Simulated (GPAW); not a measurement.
# What local fields do to BN

Qingsongite (BN), space group F4̄3m (No. 216); a = 3.615 Å. The response was computed with LDA in GPAW, with local fields in the random-phase approximation (RPA), on a mesh of 16 × 16 × 16 k-points, with Lorentzian lines of 0.30 eV full width, widened afterwards by a Gaussian of 0.45 eV to dampen the ripples of the k-mesh.

An outer field makes the electrons answer unevenly within the cell, and that unevenness acts back on them. Leaving it out gives the dashed curve.

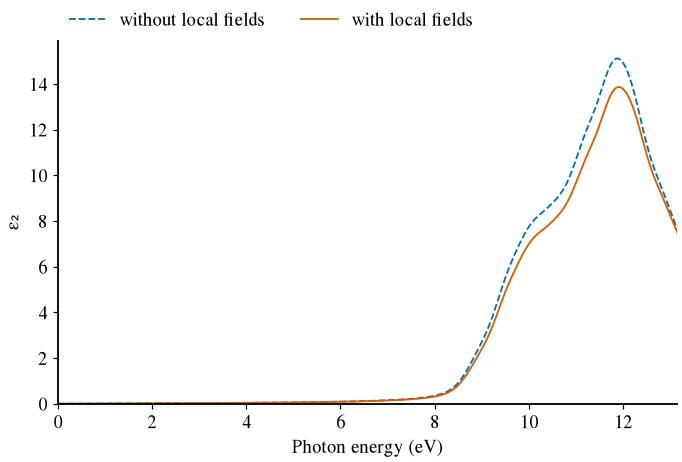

Local fields take the electrons' dielectric constant ε∞ from 4.75 to 4.58, a change of −3.7 %. Over the range shown they shrink the area under ε₂ by 8 %. The tallest peak of ε₂ stays near 11.9 eV while its height goes from 15.1 to 13.9.

Weak waves in the curves can still stem from the k-mesh. Excitons are missing, so measured absorption is stronger near its onset. The smallest gap of all, 4.29 eV on the mesh, is indirect; the weak absorption that sets in there needs phonons and is missing here. LDA as a rule gives too small gaps, so direct absorption probably starts at a higher energy in the real crystal.

Measured cost of this study's runs, whether or not they are used above (GPAW, LDA, BN, 2 atoms, cutoff 500 eV), all on 1 thread of Arm Neoverse V1, shared host:

| run | k-mesh | local-field cutoff | wall time |
| --- | --- | --- | --- |
| SCF | 11×11×11 | – | 4.4 s |
| states at fixed density | 16×16×16 | – | 16 s |
| dielectric function | 16×16×16 | 50 eV | 3.7 s |

Each time is that of one step. Some steps read the files of earlier runs, which need not all be listed here.
